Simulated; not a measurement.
Consider Gd2BiO2, space group I4/mmm.

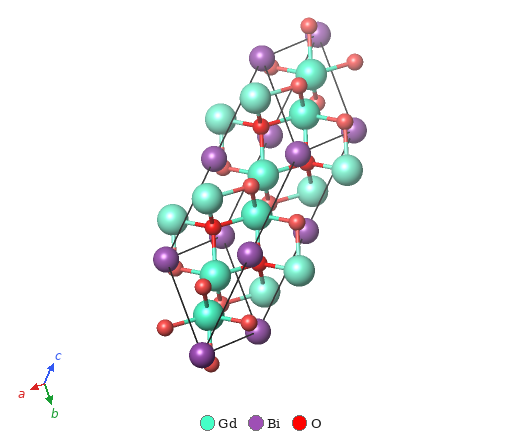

The structure (gadolinium teal, bismuth purple, oxygen red). Some periodic images of atoms are drawn too.

It takes space group I4/mmm (No. 139, tetragonal). The conventional cell has a = 3.912 Å, b = 3.912 Å, c = 13.630 Å, α = 90.00°, β = 90.00°, γ = 90.00°. Nearest to Gd lie 4 O at 2.26 Å. Bi has 8 Gd at 3.58 Å nearest. O has 4 Gd at 2.26 Å nearest. Farther neighbours and most contacts between anions are not listed.

```cif
data_structure
_symmetry_space_group_name_H-M 'P 1'
_symmetry_Int_Tables_number 1
_cell_length_a 7.3551
_cell_length_b 7.3551
_cell_length_c 14.7103
_cell_angle_alpha 149.155
_cell_angle_beta 149.155
_cell_angle_gamma 44.183
_cell_volume 208.59
loop_
_atom_site_label
_atom_site_type_symbol
_atom_site_fract_x
_atom_site_fract_y
_atom_site_fract_z
_atom_site_occupancy
Gd1 Gd 0.66637 0.66637 0.00000 1
Gd2 Gd 0.66637 0.66637 0.50000 1
Gd3 Gd 0.33363 0.33363 0.00000 1
Gd4 Gd 0.33363 0.33363 0.50000 1
Bi5 Bi 0.00000 0.00000 0.00000 1
Bi6 Bi 0.00000 0.00000 0.50000 1
O7 O 0.75000 0.25000 0.25000 1
O8 O 0.75000 0.25000 0.75000 1
O9 O 0.25000 0.75000 0.25000 1
O10 O 0.25000 0.75000 0.75000 1
```

Computed with an electronic-structure code: PBE with U = 6 eV on Gd f; plane-wave spin-polarised DFT, collinear, PAW, self-consistent single point; PAW set soft_1. Run with cutoff 420 eV, 8×8×4 k-mesh, Fermi-Dirac occupations, smearing width 0.05 eV, search for lower states off, initial order antiferro q=(0,0,1/2) +-+-, supercell matrix ([1, 0, 0], [0, 1, 0], [0, 0, 2]), start orbitals atoms, PAW set soft 1, starting moments 7 -7 7 -7 0 0 0 0 0 0 μB. Functional: PBE with U = 6 eV on Gd f. The cell is a computed entry of a database, at its computed volume; whether it is the phase that this substance takes at low temperature was not checked, so the results belong to this structure alone. The program's own search for lower states was off in the run that this rests on. The 4f shell is half filled, so it carries no orbital moment to first order.

Question: What does the calculation give for the site moment?

By Hund's rule a half-filled 4f shell holds seven parallel spins, so Gd carries about 7 μB. Opposed moments of equal size cancel, so the cell has no net moment. Symmetry leaves 3 kinds of site among the 10 atoms, and equivalent atoms carry values of equal size. Of the site moment by atom, the largest in size is 6.85 μB, on Gd1.

Site moment by atom:

```csv
atom,site moment (μB)
Gd1,6.85
Gd2,-6.85
Gd3,6.85
Gd4,-6.85
Bi5,0.00
Bi6,0.00
O7,0.00
O8,0.00
O9,0.00
O10,0.00
```

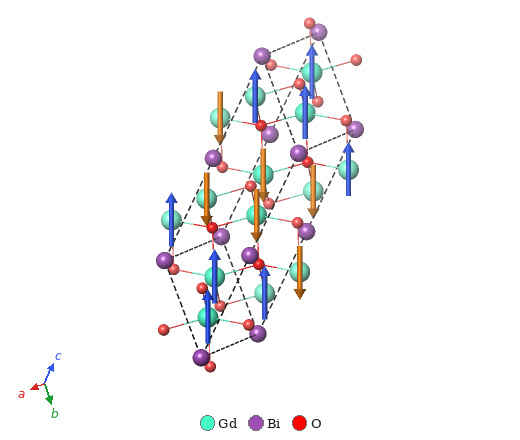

Site moment as arrows, the longest 6.85 μB. Up and down stand for the sign. Arrows give size and sign along the axis of quantisation, drawn up and down the page. The two directions have two colours.

Run time: 9.8 s on 4 threads of AMD EPYC 9B45 (Zen 5), shared host (SCF, PBE+U, spin-polarised, Gd2BiO2, 10 atoms, k-mesh 8×8×4, cutoff 420 eV).

[Logs and program files are shortened in this print: banners, set-up blocks, solver, clock and traceback lines can be left out without a mark of their own.]

[Logs are printed without paths, hosts, clocks, repeated set-up lines and the standing remarks that a program may print on its own settings, such as how far it seeks lower states.]

[Hosts, paths, dates, database ids (printed as entryN), source tags and the programs' standing remarks are cut or masked in the printed files.]

[Where a cell is said to come from a database of computed structures, the database is the Materials Project.]
